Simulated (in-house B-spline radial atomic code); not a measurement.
# Te¹⁸⁺: ionisation energy by several methods

How far do functionals differ on the ionisation energy of Te¹⁸⁺? Each run solves Te¹⁸⁺ and then the next ion ([Ar] 3d10 4s2 4p3).

The numbers are computed with in-house B-spline radial atomic code version 1 (Dirac-Coulomb, several functionals; spherical all-electron atom at the radial basis limit), except any that are marked as measured or tabulated.

### Step 1. The atom as given

| Item | Value |
| --- | --- |
| element | tellurium (Z = 52) |
| charge | +18 |
| electrons | 34 |
| configuration | [Ar] 3d10 4s2 4p4 |
| nucleus | Fermi, rms radius 4.742 fm |

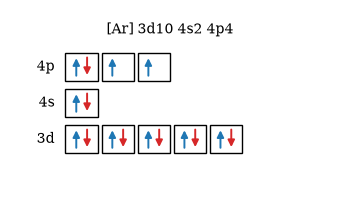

The shells outside the core, filled by Hund's rule for the drawing.

The boxes only draw the filling; these runs are spin-restricted and spherical.

### Step 2. OLYP, a GGA

The run's settings:

```ini
Z = 52
electrons = 34.0
configuration = [Ar] 3d10 4s2 4p4
hamiltonian = dirac
method = optx,lyp
spin_polarised = False
nucleus = fermi
rms_radius = 4.7423
mass_number = 130
atomic_mass = 129.906222745
speed_of_light = 137.035999084
```

Results of the run (chosen fields of its result record, rounded):

```text
status: converged
scf [iteration, energy, orbital gradient]:
  - [1, -6612.77337343, 3.54]
  - [2, -6661.06721127, 1.32]
  - [3, -6668.04667963, 0.439]
  - [4, -6668.83070112, 0.143]
  - [5, -6668.90532456, 0.0511]
  - [6, -6668.91844065, 0.000925]
  - [7, -6668.9184446, 3.13e-05]
  - [8, -6668.91844461, 4.46e-07]
energy [hartree]: {"total": -6668.91844461, "kinetic": 7060.24447418, "nuclear": -15591.6738907, "coulomb": 2024.13380857, "xc": -161.622836698}
breit [hartree]: {"gaunt": 5.606295, "retardation": -0.5734231, "frequency_dependence": -0.05185959}
qed [hartree]: {"self_energy": 3.843297, "uehling": -0.5166294, "wichmann_kroll": 0.01143953}
recoil [hartree]: 0.01922636
total_with_corrections [hartree]: -6660.58009831
orbitals [hartree, bohr; first row names the columns]:
  - ["name", "occ", "eps", "<r>", "<r^2>", "<1/r>", "r_max", "density_at_nucleus", "small_component", "breit_shift", "self_energy", "hyperfine_A/g_I (MHz)"]
  - ["1s1/2", 2.0, -1179.17, 0.027816, 0.0010484, 55.563, 0.017937, 94826.0, 0.036604, 2.8275, 1.6128, 43606000.0]
  - ["2s1/2", 2.0, -195.88846, 0.11933, 0.016846, 12.954, 0.10146, 11309.0, 0.0078158, 0.3328, 0.20386, 5039000.0]
  - ["2p1/2", 2.0, -184.72686, 0.10072, 0.012474, 12.933, 0.077925, 298.77, 0.007837, 0.51723, 0.0016239, 1581700.0]
  - ["2p3/2", 4.0, -174.62779, 0.10628, 0.01376, 11.967, 0.08262, "-", 0.0074561, 0.37867, 0.018403, 241700.0]
  - ["3s1/2", 2.0, -52.375742, 0.31901, 0.11634, 4.6483, 0.29149, 2275.9, 0.0023388, 0.06657, 0.042465, 1009600.0]
  - ["3p1/2", 2.0, -47.799911, 0.30885, 0.11074, 4.5623, 0.27763, 65.498, 0.0022838, 0.097869, 0.0012544, 305860.0]
  - ["3p3/2", 4.0, -45.874395, 0.31985, 0.11853, 4.3253, 0.28799, "-", 0.0021816, 0.071029, 0.0042935, 46687.0]
  - ["3d3/2", 4.0, -37.874537, 0.28939, 0.098899, 4.1866, 0.23348, "-", 0.0020694, 0.054058, -0.00038252, 22530.0]
  - ["3d5/2", 6.0, -37.465739, 0.29284, 0.10112, 4.1256, 0.23643, "-", 0.0020394, 0.042166, 0.00074615, 9259.7]
  - ["4s1/2", 2.0, -20.952688, 0.69331, 0.53928, 2.0547, 0.66638, 596.17, 0.00081894, 0.017271, 0.011105, 264190.0]
  - ["4p1/2", 1.3333, -19.229402, 0.70591, 0.56246, 1.9821, 0.67524, 17.027, 0.0007782, 0.024239, 0.00031661, 77498.0]
  - ["4p3/2", 2.6667, -18.739131, 0.7236, 0.59073, 1.9131, 0.69353, "-", 0.0007539, 0.017573, 0.0010969, 12009.0]
sum_r [bohr^k]: {"-1": 299.8437, "1": 10.62808, "2": 5.450152}
density_at_nucleus [bohr^-3]: 218766.3
radius_at_0.001 [bohr]: 1.661
radius_enclosing [bohr]: {"0.5": 0.2511, "0.9": 0.6848, "0.99": 1.089}
slater [hartree]:
  F0(4s1/2,4s1/2): 1.2926
  F0(4s1/2,4p1/2): 1.2809
  G1(4s1/2,4p1/2): 0.87422
  F0(4s1/2,4p3/2): 1.2645
  G1(4s1/2,4p3/2): 0.86156
  F0(4p1/2,4p1/2): 1.27
  F0(4p1/2,4p3/2): 1.254
  G2(4p1/2,4p3/2): 0.65883
  F0(4p3/2,4p3/2): 1.2388
  F2(4p3/2,4p3/2): 0.65376
ionisation_energy [hartree]: 19.4772351
ionisation_energy_with_corrections [hartree]: 19.4648536
```

It took 1.3 s on 1 thread, shared host.

The run also solves the next ion with the same method; the record keeps the difference, ionisation_energy. radius_at_0.001 is where the density falls to 0.001 electrons per bohr³.

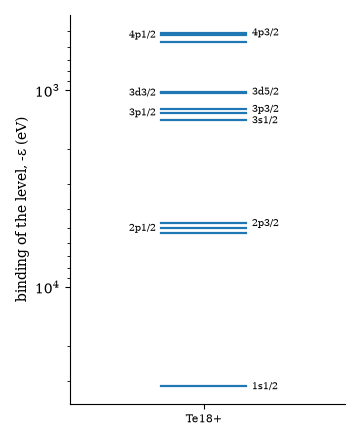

Orbital energies of this run on a logarithmic scale.

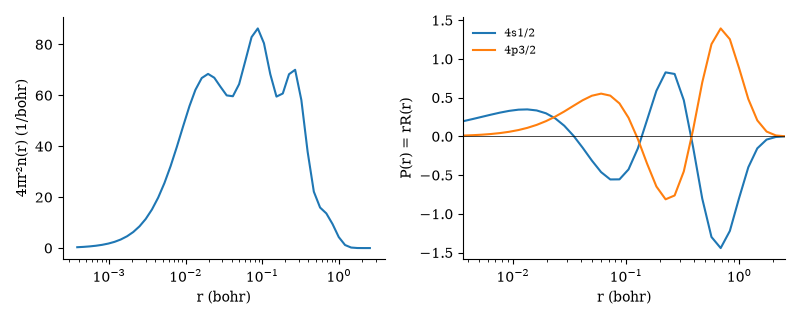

Radial density (left) and the radial functions of 4s1/2, 4p3/2 (right).

On the record's full grid the radial density has clear maxima near r = 0.020, 0.087, 0.27 bohr.

X-ray form factor of the spherical density:

```
sinθ/λ (1/Å)  f (electrons)
           0         34.000
         0.1         33.603
         0.2         32.471
         0.3         30.758
         0.4         28.678
         0.6         24.240
         0.8         20.312
           1         17.166
         1.4         12.436
         1.8          9.043
         2.5          5.983
           4          3.808
           6          1.992
```

### Step 3. LDA (VWN5)

Changes to the settings of step 2:

```diff
@@ -4,3 +4,3 @@
 hamiltonian = dirac
-method = optx,lyp
+method = lda,vwn
 spin_polarised = False
```

Result record:

```text
status: converged
iterations: 8
energy [hartree]: {"total": -6660.82589411, "kinetic": 7050.06788526, "nuclear": -15579.603515, "coulomb": 2022.0907118, "xc": -153.380976156}
breit [hartree]: {"gaunt": 5.596874, "retardation": -0.5727558, "frequency_dependence": -0.05176053}
qed [hartree]: {"self_energy": 3.835601, "uehling": -0.5155336, "wichmann_kroll": 0.01141718}
recoil [hartree]: 0.01920079
total_with_corrections [hartree]: -6652.50285134
orbitals [hartree, bohr; first row names the columns]:
  - ["name", "occ", "eps", "<r>"]
  - ["1s1/2", 2.0, -1177.9181, 0.027836]
  - ["2s1/2", 2.0, -195.55353, 0.11943]
  - ["2p1/2", 2.0, -184.47926, 0.10077]
  - ["2p3/2", 4.0, -174.39216, 0.10633]
  - ["3s1/2", 2.0, -52.225115, 0.31966]
  - ["3p1/2", 2.0, -47.679459, 0.30936]
  - ["3p3/2", 4.0, -45.758629, 0.32044]
  - ["3d3/2", 4.0, -37.7712, 0.28988]
  - ["3d5/2", 6.0, -37.363739, 0.29335]
  - ["4s1/2", 2.0, -20.918065, 0.69373]
  - ["4p1/2", 1.3333, -19.206412, 0.70602]
  - ["4p3/2", 2.6667, -18.712593, 0.7239]
sum_r [bohr^k]: {"-1": 299.6115, "1": 10.64009, "2": 5.461789}
ionisation_energy [hartree]: 19.456907
ionisation_energy_with_corrections [hartree]: 19.4445309
```

It took 1.1 s on 1 thread, shared host.

### Step 4. PBE, a GGA

Changes to the settings of step 3:

```diff
@@ -4,3 +4,3 @@
 hamiltonian = dirac
-method = lda,vwn
+method = pbe,pbe
 spin_polarised = False
```

Result record:

```text
status: converged
iterations: 8
energy [hartree]: {"total": -6666.59772041, "kinetic": 7058.00781291, "nuclear": -15588.0336926, "coulomb": 2022.64817305, "xc": -159.220013816}
breit [hartree]: {"gaunt": 5.604499, "retardation": -0.5730073, "frequency_dependence": -0.0518601}
qed [hartree]: {"self_energy": 3.845423, "uehling": -0.5169471, "wichmann_kroll": 0.01144586}
recoil [hartree]: 0.01922563
total_with_corrections [hartree]: -6658.25894134
orbitals [hartree, bohr; first row names the columns]:
  - ["name", "occ", "eps", "<r>"]
  - ["1s1/2", 2.0, -1179.2299, 0.027812]
  - ["2s1/2", 2.0, -195.71282, 0.11933]
  - ["2p1/2", 2.0, -184.53804, 0.10073]
  - ["2p3/2", 4.0, -174.4365, 0.10629]
  - ["3s1/2", 2.0, -52.287167, 0.31921]
  - ["3p1/2", 2.0, -47.705661, 0.3091]
  - ["3p3/2", 4.0, -45.7833, 0.32012]
  - ["3d3/2", 4.0, -37.764888, 0.28981]
  - ["3d5/2", 6.0, -37.357602, 0.29327]
  - ["4s1/2", 2.0, -20.91677, 0.69389]
  - ["4p1/2", 1.3333, -19.193721, 0.7066]
  - ["4p3/2", 2.6667, -18.703773, 0.72436]
sum_r [bohr^k]: {"-1": 299.7736, "1": 10.6384, "2": 5.461322}
ionisation_energy [hartree]: 19.4440004
ionisation_energy_with_corrections [hartree]: 19.4316444
```

It took 1.7 s on 1 thread, shared host.

### Step 5. Results

| method | rung | total energy (hartree) | ΔSCF (eV) | with Breit, QED, recoil (eV) | −ε highest (eV) | corrected ΔSCF less tabulated (eV) |
| --- | --- | --- | --- | --- | --- | --- |
| LDA (VWN5) | LDA | -6660.8259 | 529.45 | 529.11 | 509.20 (4p3/2) | +7.11 |
| OLYP | GGA | -6668.9184 | 530.00 | 529.67 | 509.92 (4p3/2) | +7.67 |
| PBE | GGA | -6666.5977 | 529.10 | 528.76 | 508.96 (4p3/2) | +6.76 |

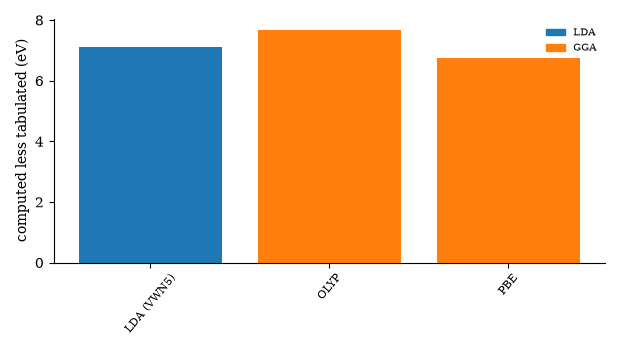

Error of each method against the tabulated value; one colour a rung.

What this shows: Against the tabulated ionisation energy, 522 ± 3 eV (tabulated theoretical; NIST Atomic Spectra Database), the best here is PBE (+6.76 eV) and the worst OLYP (+7.67 eV, or 1.5 %). All methods miss on the same side by much the same amount, which points to something that they share. Open shells are averaged (over orientations, and over spins where the run is restricted), while tables refer to the lowest levels. For the semilocal functionals minus the highest level recovers only 96 % of their own ΔSCF value, a mark of self-interaction.

Members of this set that are not shown: 1 used exact exchange with fractional occupations of an open shell, which is unsound here.

What each method cost (CPU seconds, one thread, shared host; runs marked * also made radial tables):

| method | CPU time | miss (eV) |
| --- | --- | --- |
| LDA (VWN5) | 1.1 s | +7.11 |
| OLYP* | 1.3 s | +7.67 |
| PBE | 1.7 s | +6.76 |
